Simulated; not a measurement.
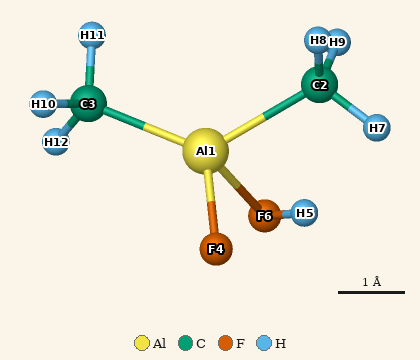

*The starting structure (ball-and-stick view, seen at a tilt; atoms are numbered from 1 in the order of the input). Sticks mark near contacts.*

Bond lengths as drawn: Al–C 1.98 to 2.01 Å, Al–F 1.67 to 2.11 Å, C–H 1.09 to 1.10 Å and F–H 0.96 Å.

**Geometry relaxation, with input and output: C₂H₇AlF₂ (part 1 of 2)**

System: C₂H₇AlF₂.
Method: RKS PBE0-D4/def2-SVP.

The input holds or restrains some coordinates. Forces given for the steps count only the free coordinates. Figures and captions count atoms from 1; the log counts them from 0 in places.

## The input
```yaml
crystal:
  periodic: [false, false, false]
  atoms:
    - {symbol: Al, position_ang: [-0.334000, 0.340300, 0.128400]}
    - {symbol: C, position_ang: [1.578200, 0.037400, 0.685700]}
    - {symbol: C, position_ang: [-1.134800, 0.093300, -1.662600]}
    - {symbol: F, position_ang: [-1.060100, 1.313600, 1.280300]}
    - {symbol: H, position_ang: [-0.242600, -0.649100, 1.842400]}
    - {symbol: F, position_ang: [-0.871800, -1.239100, 1.427000]}
    - {symbol: H, position_ang: [1.741500, 0.160600, 1.767600]}
    - {symbol: H, position_ang: [2.263800, 0.748900, 0.218500]}
    - {symbol: H, position_ang: [1.970900, -0.949800, 0.422500]}
    - {symbol: H, position_ang: [-1.361000, 1.053600, -2.138200]}
    - {symbol: H, position_ang: [-0.472000, -0.449400, -2.340300]}
    - {symbol: H, position_ang: [-2.078000, -0.460200, -1.631300]}
basis:
  gaussian: {orbitals: def2-SVP}
hamiltonian: {xc: pbe0, dispersion: d4}
relax: {f_tol: 0.04, max_steps: 150, escape_saddle: false, constraints: [{distance: [0, 5]}, {distance: [1, 4]}, {distance: [0, 1]}, {distance: [4, 5]}]}
```

Run as:
```bash
dft run in.yaml --threads 8 --pin off --events-out ev --progress --plain --max-ram 19148MiB
```

## What the program printed
```
Functional definition: PBE0
  name "PBE0"
  cite "Adamo & Barone, J. Chem. Phys. 110, 6158 (1999) doi:10.1063/1.478522"
  cite "Perdew, Burke & Ernzerhof, Phys. Rev. Lett. 77, 3865 (1996) doi:10.1103/PhysRevLett.77.3865"
  parent pbe
  parameter a = 0.25
  parameter kappa = 0.804
  parameter beta = 0.06672455060314922
  exchange = (1 - a)*pbe_x(kappa = kappa, mu = beta*pi^2/3) + a*exact_x
  correlation = pbe_c(beta = beta)
1149 factors; integrals over basis functions are off by at most 3.7e-4 eV
mean field evaluation 1: about -14192.3678 eV, gradient 6.8e1 eV
mean field evaluation 2: about -14189.3206 eV, gradient 7.7e1 eV
mean field evaluation 4: about -14202.4636 eV, gradient 2.6e0 eV
mean field evaluation 8: about -14202.4933 eV, gradient 4.8e-2 eV
mean field -14202.49328342 eV, -521.9320013701 hartree, gradient 6.8e-5 eV, S^2 0.000000; 0 other end points of the search recorded, 0 dependent functions left out
the calculation of the forces begins
reference -14202.49331487 eV, -521.9320025259 hartree; 25, 25 occupied and 84, 84 virtual orbitals, 1149 factors
relax step   1: F+E_penalty+E_count = -14202.65223212 eV  Δ(F+E_penalty+E_count) = +0.000e0 eV  max|allowed force component| = 1.175e0 eV/Å  Δτ_max = 0.0000 Å  (25 SCF iters, accepted)
  distance Al 0 - F 5 held at 2.114260 Å   reaction = -1.7253e-1 eV/Å
  distance C 1 - H 4 held at 2.263747 Å   reaction = -1.1821e-1 eV/Å
  distance Al 0 - C 1 held at 2.014656 Å   reaction = +4.0556e-1 eV/Å
  distance H 4 - F 5 held at 0.957366 Å   reaction = +7.0005e-1 eV/Å
these checks for a lower state are left out or cut short: starts, cluster_reference, orbital_swaps, neighbouring_geometries, increment
1149 factors; integrals over basis functions are off by at most 3.8e-4 eV
mean field evaluation 16: about -14202.4626 eV, gradient 8.0e0 eV
mean field -14202.65471704 eV, -521.9379339459 hartree, gradient 7.8e-6 eV, S^2 0.000000; 0 other end points of the search recorded, 0 dependent functions left out
[... from here on the field's lines of each further geometry are left out, up to the last ...]
relax step   2: F+E_penalty+E_count = -14202.81477619 eV  Δ(F+E_penalty+E_count) = -1.625e-1 eV  max|allowed force component| = 2.800e-1 eV/Å  Δτ_max = 0.1607 Å  (27 SCF iters, accepted)
relax step   3: F+E_penalty+E_count = -14202.88236640 eV  Δ(F+E_penalty+E_count) = -6.759e-2 eV  max|allowed force component| = 3.382e-1 eV/Å  Δτ_max = 0.1934 Å  (27 SCF iters, accepted)
relax step   4: F+E_penalty+E_count = -14202.90971747 eV  Δ(F+E_penalty+E_count) = -2.735e-2 eV  max|allowed force component| = 4.193e-1 eV/Å  Δτ_max = 0.2075 Å  (27 SCF iters, accepted)
relax step   5: F+E_penalty+E_count = -14202.94005558 eV  Δ(F+E_penalty+E_count) = -3.034e-2 eV  max|allowed force component| = 2.826e-1 eV/Å  Δτ_max = 0.1453 Å  (28 SCF iters, accepted)
relax step   6: F+E_penalty+E_count = -14202.94860233 eV  Δ(F+E_penalty+E_count) = -8.547e-3 eV  max|allowed force component| = 4.185e-2 eV/Å  Δτ_max = 0.0528 Å  (29 SCF iters, accepted)
relax step   7: F+E_penalty+E_count = -14202.95080159 eV  Δ(F+E_penalty+E_count) = -2.199e-3 eV  max|allowed force component| = 7.517e-2 eV/Å  Δτ_max = 0.0598 Å  (27 SCF iters, accepted)
relax step   8: F+E_penalty+E_count = -14202.95205307 eV  Δ(F+E_penalty+E_count) = -1.251e-3 eV  max|allowed force component| = 1.133e-1 eV/Å  Δτ_max = 0.0678 Å  (28 SCF iters, accepted)
relax step   9: F+E_penalty+E_count = -14202.95295953 eV  Δ(F+E_penalty+E_count) = -9.065e-4 eV  max|allowed force component| = 6.218e-2 eV/Å  Δτ_max = 0.0283 Å  (27 SCF iters, accepted)
relax step  10: F+E_penalty+E_count = -14202.95427716 eV  Δ(F+E_penalty+E_count) = -1.318e-3 eV  max|allowed force component| = 5.422e-2 eV/Å  Δτ_max = 0.0687 Å  (28 SCF iters, accepted)
relax step  11: F+E_penalty+E_count = -14202.95448246 eV  Δ(F+E_penalty+E_count) = -2.053e-4 eV  max|allowed force component| = 9.744e-2 eV/Å  Δτ_max = 0.0572 Å  (27 SCF iters, accepted)
relax step  12: F+E_penalty+E_count = -14202.95513337 eV  Δ(F+E_penalty+E_count) = -6.509e-4 eV  max|allowed force component| = 6.468e-2 eV/Å  Δτ_max = 0.0285 Å  (29 SCF iters, accepted)
the calculation of the forces begins
reference -14202.79466345 eV, -521.9430768817 hartree; 25, 25 occupied and 84, 84 virtual orbitals, 1149 factors
relax step  13: F+E_penalty+E_count = -14202.95565033 eV  Δ(F+E_penalty+E_count) = -5.170e-4 eV  max|allowed force component| = 5.046e-3 eV/Å  Δτ_max = 0.0234 Å  (29 SCF iters, accepted)
```

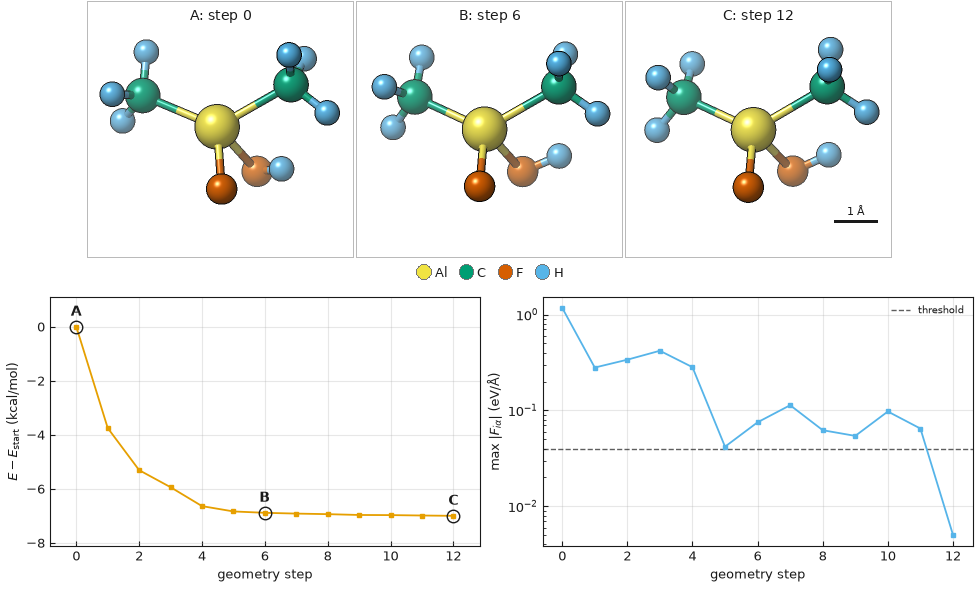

*Frames of the restrained relaxation (ball-and-stick view, seen at a tilt) above the curves, on which the letters mark them (the first geometry is step 0 here and step 1 in the log).*

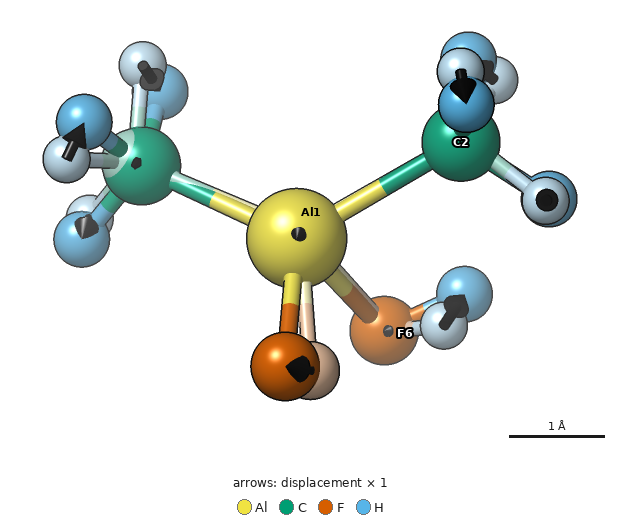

*Start (faint) and end (solid) with the displacements as black arrows, at true length (ball-and-stick view, seen at a tilt). The two geometries are laid on each other by the best rigid fit.*

The largest move after the best rigid fit is that of H5, 0.61 Å. By element the largest moves are H 0.61 Å, F 0.41 Å, Al 0.14 Å, C 0.09 Å. Among the contacts that change: Al1–C3 1.977 → 1.943 Å, C2–H8 1.093 → 1.104 Å, C3–H10 1.095 → 1.103 Å, C2–H7 1.101 → 1.109 Å. Among the angles that change: Al1–F6–H5 68.8° → 90.6°, F4–Al1–F6 84.3° → 97.1°, C3–Al1–F6 111.1° → 104.9°. The energy falls by 7.00 kcal/mol in 12 geometry steps. Largest force component: 1.2 eV/Å at the start, 0.005 eV/Å at the end. (Atoms are counted from 1 in the order of the input.)

```
  distance Al 0 - F 5 held at 2.114260 Å   reaction = +1.6803e-1 eV/Å
  distance C 1 - H 4 held at 2.263747 Å   reaction = +2.0654e-2 eV/Å
  distance Al 0 - C 1 held at 2.014656 Å   reaction = +4.7850e-1 eV/Å
  distance H 4 - F 5 held at 0.957366 Å   reaction = +8.7266e-1 eV/Å
1149 factors; integrals over basis functions are off by at most 4.1e-4 eV
mean field -14202.79463258 eV, -521.9430757473 hartree, gradient 7.1e-6 eV, S^2 0.000000; 1 other end points of the search recorded, 0 dependent functions left out
the calculation of the forces begins
reference -14202.79466345 eV, -521.9430768817 hartree; 25, 25 occupied and 84, 84 virtual orbitals, 1149 factors
Total energy: -14202.95568120 eV, -521.9489941750 hartree
Atom 0 at    -0.376914     0.472297     0.157541 Å, force     0.411146    -0.215743     0.222104 eV/Å
Atom 1 at     1.531378     0.105262     0.689095 Å, force    -0.469279     0.074385    -0.118765 eV/Å
Atom 2 at    -1.124978     0.038919    -1.582161 Å, force     0.000767     0.000511     0.005046 eV/Å
Atom 3 at    -1.124187     1.663935     1.076153 Å, force    -0.001741    -0.002195     0.000375 eV/Å
Atom 4 at     0.005040    -1.196213     1.738383 Å, force    -0.799024     0.037893    -0.324309 eV/Å
Atom 5 at    -0.886859    -1.166901     1.391673 Å, force     0.854702     0.104962     0.216452 eV/Å
Atom 6 at     1.700723    -0.122603     1.760838 Å, force     0.001536    -0.001705     0.001721 eV/Å
Atom 7 at     2.124584     1.019473     0.513838 Å, force     0.001669     0.002640    -0.000242 eV/Å
Atom 8 at     2.004113    -0.695875     0.096705 Å, force     0.000683    -0.000254     0.000199 eV/Å
Atom 9 at    -0.987648     0.877258    -2.285928 Å, force     0.002424     0.000686    -0.002035 eV/Å
Atom 10 at    -0.655554    -0.847935    -2.037721 Å, force    -0.001375    -0.002207     0.000770 eV/Å
Atom 11 at    -2.209598    -0.147517    -1.518415 Å, force    -0.001506     0.001026    -0.001316 eV/Å
Dipole moment:     0.360254    -0.509395     0.062403 e Å
```

## Trajectory as extended XYZ (Å, eV, eV/Å), 13 frames, from step=1 to step=13
```
12
Properties=species:S:1:pos:R:3:forces:R:3 step=1 energy=-14202.65223
Al   -0.3340    0.3403    0.1284    0.3852  -0.1115  -1.1692
C     1.5782    0.0374    0.6857   -0.7141  -0.0913  -0.0467
C    -1.1348    0.0933   -1.6626    0.2559   0.0981   0.6146
F    -1.0601    1.3136    1.2803   -0.2114   0.3490   0.1793
H    -0.2426   -0.6491    1.8424   -0.3964  -0.9607   0.6190
F    -0.8718   -1.2391    1.4270    0.6229   0.6599  -0.0091
H     1.7415    0.1606    1.7676    0.0006   0.0433   0.1880
H     2.2638    0.7489    0.2185    0.0690   0.3756  -0.1874
H     1.9709   -0.9498    0.4225   -0.0142  -0.3185  -0.1059
H    -1.3610    1.0536   -2.1382   -0.0098   0.2748  -0.0501
H    -0.4720   -0.4494   -2.3403    0.2610  -0.1668  -0.1670
H    -2.0780   -0.4602   -1.6313   -0.2489  -0.1521   0.1346
12
Properties=species:S:1:pos:R:3:forces:R:3 step=2 energy=-14202.81478
Al   -0.3413    0.3783    0.0911    0.5646  -0.3550   0.1024
C     1.5475    0.0223    0.6950   -0.3094   0.2926  -0.5704
C    -1.1280    0.0983   -1.6716    0.1066   0.0118   0.1939
F    -1.0780    1.3793    1.2207   -0.1786   0.2800  -0.0088
H    -0.1720   -0.7392    1.9552   -0.5195  -0.6938  -0.2627
F    -0.7993   -1.2115    1.4075    0.4187   0.4914   0.3873
H     1.7099    0.1111    1.7829   -0.0126   0.0240   0.1020
H     2.2125    0.7825    0.2416   -0.0049  -0.0573   0.1040
H     1.9375   -0.9590    0.3768   -0.0416  -0.0004  -0.0110
H    -1.3455    1.0601   -2.1613   -0.0124   0.0415  -0.0237
H    -0.4628   -0.4719   -2.3371    0.0288  -0.0261  -0.0333
H    -2.0803   -0.4502   -1.6007   -0.0396  -0.0088   0.0202
12
Properties=species:S:1:pos:R:3:forces:R:3 step=3 energy=-14202.88237
Al   -0.3585    0.3919    0.0960    0.5593  -0.0267   0.6217
C     1.5328    0.0371    0.6926   -0.1410   0.3385  -0.7397
C    -1.1194    0.0945   -1.6590   -0.0178  -0.1031  -0.0551
F    -1.0953    1.4781    1.1560   -0.0606   0.0656  -0.1799
H    -0.0863   -0.9124    1.9582   -0.6801  -0.3826  -0.4942
F    -0.8340   -1.1824    1.4247    0.6109   0.3001   0.4043
H     1.6903    0.1076    1.7808    0.0207   0.0017   0.1819
H     2.2139    0.8094    0.2569   -0.2603  -0.3091   0.2058
H     1.9157   -0.9425    0.3494   -0.0058   0.0974   0.0461
H    -1.3171    1.0554   -2.1655    0.0003  -0.0552   0.0263
H    -0.4574   -0.5005   -2.3118   -0.0699   0.0336   0.0327
H    -2.0847   -0.4362   -1.5783    0.0440   0.0398  -0.0499
```

The PBE0-D4/def2-SVP run behind this (12 atoms in its input) took 14 s on 8 threads of Arm Neoverse V1. The host was shared, and the program was a development build.
